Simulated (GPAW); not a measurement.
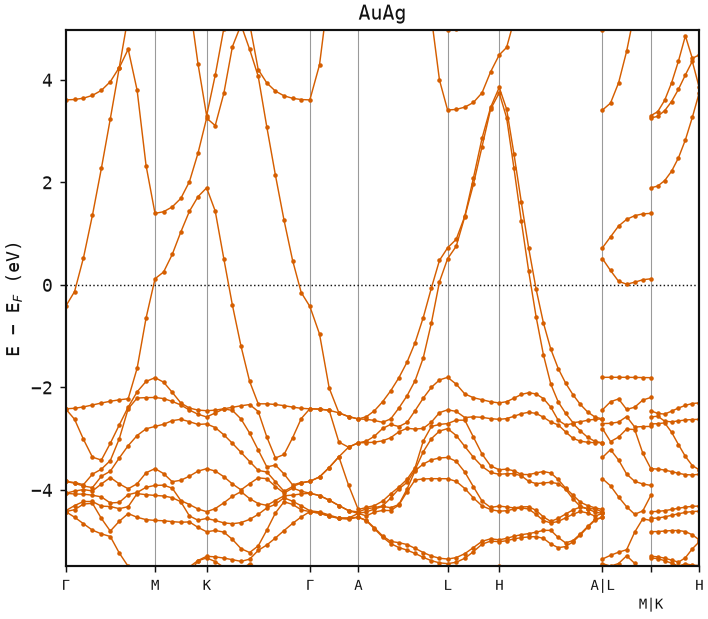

Band structure. Energies are counted from the Fermi level.

What lattice type does the k path imply?

A hexagonal (primitive) lattice: the path Γ–M–K–Γ–A–L–H–A|L–M|K–H runs through the special points of its Brillouin zone.

System: AuAg, space group P-6m2 (No. 187), 2 atoms in the cell.

```cif
data_structure
_symmetry_space_group_name_H-M 'P 1'
_symmetry_Int_Tables_number 1
_cell_length_a 2.9352
_cell_length_b 2.9352
_cell_length_c 4.6969
_cell_angle_alpha 90.000
_cell_angle_beta 90.000
_cell_angle_gamma 120.000
_cell_volume 35.04
loop_
_atom_site_label
_atom_site_type_symbol
_atom_site_fract_x
_atom_site_fract_y
_atom_site_fract_z
_atom_site_occupancy
Au1 Au 0.66667 0.33333 0.00000 1
Ag1 Ag 0.00000 0.00000 0.50000 1
```

Level of theory: PBEsol, PAW data sets generated in the run's folder for this functional, no spin polarisation, no spin-orbit coupling, 10×10×6 k mesh, 600 eV cutoff, Fermi-Dirac smearing of 0.05 eV; code GPAW.

Is there a gap at the Fermi level?

A metal: bands cross the Fermi level along this path.

Spin-orbit coupling is left out, which matters for Au. The k mesh is thin for a metal, so its Fermi level is uncertain. The cell is at −4 GPa in this functional. The cell comes from a database of computed structures, and whether it is the stable form of this composition wasn't checked. Bands are joined in order of energy, so crossings between the computed points show as kinks or gaps.

Run time: the PBEsol band structure behind this (2 atoms in its input) took 62 s on one thread of Arm Neoverse V2. The host was shared, so the time is rough.
